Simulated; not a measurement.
# Quasi-harmonic free energies of RbCl

RbCl, cubic, space group Fm3̄m (No. 225). Phonons at six volumes (LDA) give the vibrational free energy that is added to the static energy. Triangles mark the minima; the curves are shifted so that they don't overlap.

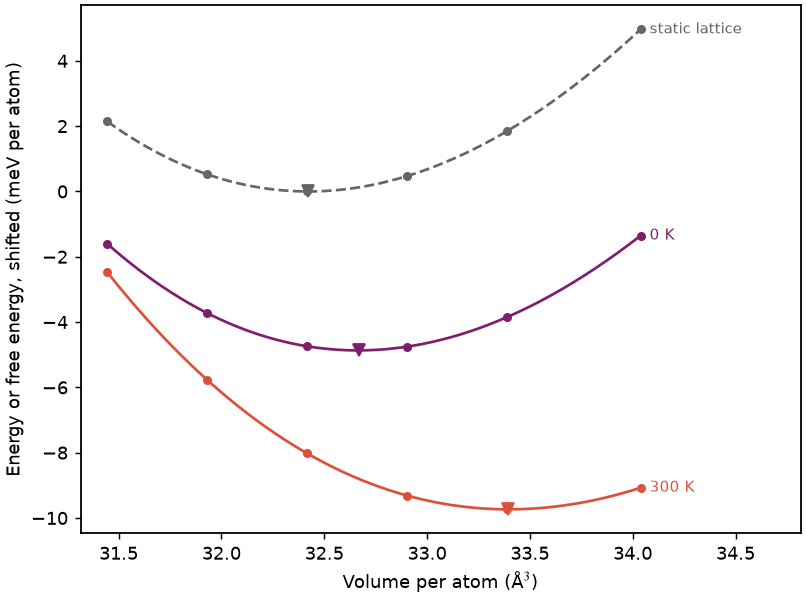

Zero-point vibrations alone move the best volume from 32.42 to 32.67 Å³ per atom, by 0.76 %. At 300 K the minimum lies at 33.39 Å³, 2.2 % above that at 0 K. Where phonons soften on expansion, a larger volume gains entropy, and with temperature that outweighs the elastic cost.

Unless a measurement is named, the values are calculated.

Run time: 60 s on 4 threads of Arm Neoverse V2, shared host (DFPT phonons, LDA, RbCl, 2 atoms, k-mesh 8×8×8, cutoff 420 eV, q-mesh 4×4×4).
